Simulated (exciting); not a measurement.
TaN

Input file:

```
<input>
  <title>TaN</title>
  <structure speciespath="./" tshift="false">
    <crystal scale="1">
      <basevect>0.000000000000 4.117715701101 4.117715701101</basevect>
      <basevect>4.117715701101 0.000000000000 4.117715701101</basevect>
      <basevect>4.117715701101 4.117715701101 0.000000000000</basevect>
    </crystal>
    <species speciesfile="Ta.xml" rmt="2.3">
      <atom coord="0.500000000000 0.500000000000 0.500000000000"/>
    </species>
    <species speciesfile="N.xml" rmt="1.45">
      <atom coord="0.000000000000 0.000000000000 0.000000000000"/>
    </species>
  </structure>
  <groundstate do="fromscratch" ngridk="7 7 7" rgkmax="6.5" gmaxvr="14" lmaxapw="10" lmaxmat="10" lmaxvr="8" xctype="GGA_PBE_SOL" stype="Gaussian" swidth="0.00099223" nempty="14" ValenceRelativity="iora*" epsengy="1e-05" epspot="1e-05" maxscl="60" tforce="true" outputlevel="normal"/>
  <properties>
    <chargedensityplot>
      <plot3d>
        <box grid="16 16 16">
          <origin coord="0 0 0"/>
          <point coord="1 0 0"/>
          <point coord="0 1 0"/>
          <point coord="0 0 1"/>
        </box>
      </plot3d>
    </chargedensityplot>
    <elfplot>
      <plot3d>
        <box grid="16 16 16">
          <origin coord="0 0 0"/>
          <point coord="1 0 0"/>
          <point coord="0 1 0"/>
          <point coord="0 0 1"/>
        </box>
      </plot3d>
    </elfplot>
    <exccplot>
      <plot3d>
        <box grid="16 16 16">
          <origin coord="0 0 0"/>
          <point coord="1 0 0"/>
          <point coord="0 1 0"/>
          <point coord="0 0 1"/>
        </box>
      </plot3d>
    </exccplot>
  </properties>
</input>
```

Command:

```sh
OMP_NUM_THREADS=1 exciting_smp
```

Below, planes, directions and counts refer to the conventional cell (a = 4.36 Å, b = 4.36 Å, c = 4.36 Å, α = 90.00°, β = 90.00°, γ = 90.00°).

Space group Fm-3m.

These are results of exciting sodium, Kohn-Sham DFT of a periodic cell, PBEsol, all-electron LAPW+lo, shipped species files, not measurements.

What will maps of the electron density and electron localisation function show?

Answer. Ta–N (2.18 Å): ρ at the midpoint is about 0.59 e/Å³; the ELF peaks at about 0.80 in the valence shell of N, 0.6 Å from its nucleus, and is about 0.15 at the midpoint: no localised pair shows between them.
Ta–Ta (3.08 Å): ρ is about 0.25 e/Å³ halfway; the ELF is about 0.20 at the midpoint; no localised pair shows between them.

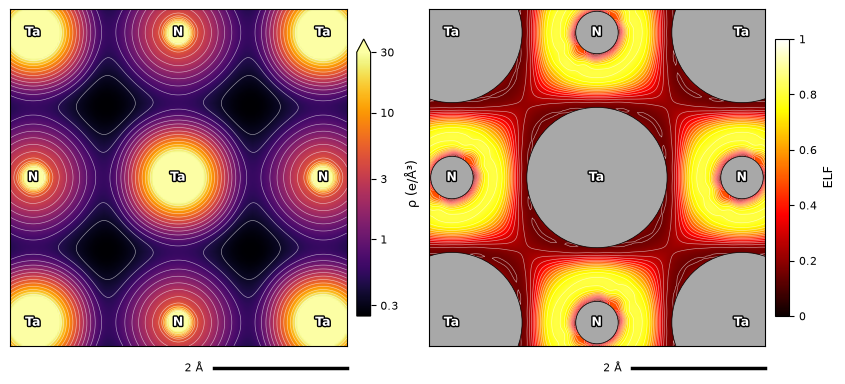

Computed electron density and electron localisation function on the (010) plane of the conventional cell, in this order. Grey discs cover the atomic cores in the ELF map. 

Time and hardware: the PBEsol single point behind this (2 atoms in its input) needed 82 s (wall time) on one thread of Intel Xeon Platinum 8259CL (Skylake/Cascade Lake). The host was shared with other jobs.
